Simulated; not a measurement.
# Ag: how the functional changes the phonons

Silver (Ag, space group Fm3̄m, No. 225). Each set was computed at the lattice constants that its functional gives at zero pressure. Both runs share their settings: phonons by linear response on a 4 × 4 × 4 mesh of wavevectors (a plane-wave cutoff of 420 eV and 24 × 24 × 24 k-points).

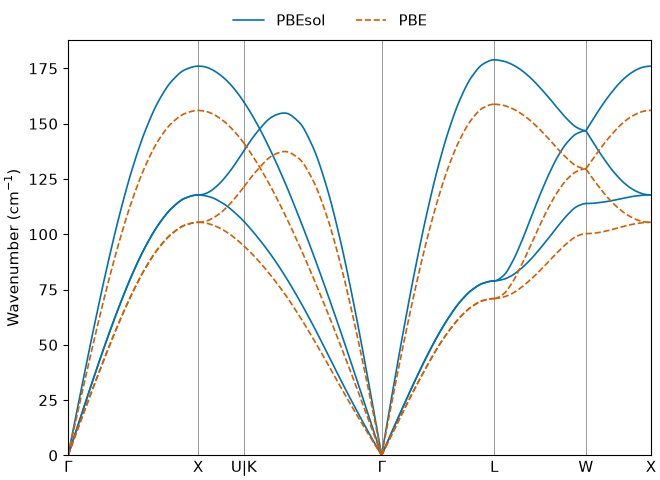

| functional | lattice constants | highest frequency on the path |
| --- | --- | --- |
| PBEsol | a = 4.054 Å | 179 cm⁻¹ |
| PBE | a = 4.147 Å | 159 cm⁻¹ |

The larger the cell, the lower the top of the spectrum: from PBEsol to PBE the volume grows by 7.1 % and the highest frequency falls by 11.2 %. At X the lowest branch lies at 118 cm⁻¹ (PBEsol) and 105 cm⁻¹ (PBE).

Measured cost of the runs behind these results (DFPT phonons, Ag, 1 atom, k-mesh 24×24×24, cutoff 420 eV, q-mesh 4×4×4), on shared hosts:

| level | hardware | wall time |
| --- | --- | --- |
| PBEsol | 4 threads of Arm Neoverse V2 | 5.3 min |
| PBE | 4 threads of AMD EPYC 7R43 (Zen 3) | 5.7 min |
